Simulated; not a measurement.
# Which transitions make the dielectric constant of SnSe₂?

SnSe₂ in the trigonal space group P3̄m1; a = 3.811 Å and c = 6.136 Å. The run used PBE, for independent particles, on a mesh of 12 × 12 × 6 k-points, with Gaussian lines of 0.25 eV full width. The field points across the optic axis.

All transitions between bands add to the electrons' share of the dielectric constant, ε∞, each weighted by the inverse of its energy.

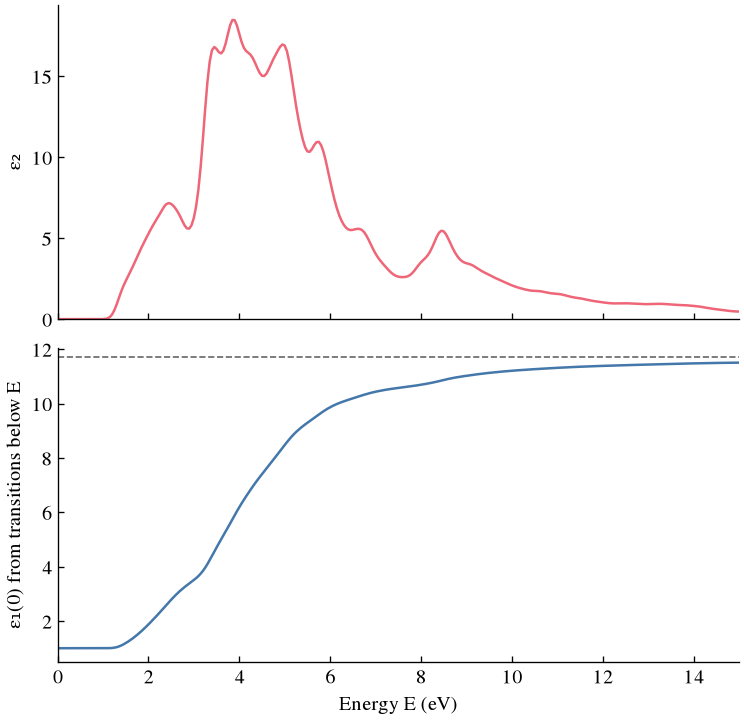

The lower curve adds up the transitions by ε₁(0) = 1 + (2/π) ∫ ε₂(E)/E dE, from zero to the energy on the axis. The dashed line marks where the run's own curve of ε₁ starts, 11.71. Half of what exceeds 1 is reached at 4.1 eV; transitions above 8 eV add 1.02. The integral ends at 11.50, so a small part comes from transitions beyond the plot. Weighted with E instead of 1/E, the same integral counts electrons: up to 15 eV it comes to 14.2 electrons for each SnSe₂.

Local fields, left out here, as a rule lower ε∞. Excitons are missing, so measured absorption is stronger near its onset. Since PBE tends to underestimate gaps, a measured ε∞ is probably lower. Spin–orbit coupling, sizeable for Sn, isn't included.

Values given without a source come from calculations.

The run (SCF and optical response, PBE, SnSe2, 3 atoms, k-mesh 7×7×4, cutoff 420 eV, dense mesh 12×12×6) took 36 s on 4 threads of Arm Neoverse V2, shared host.
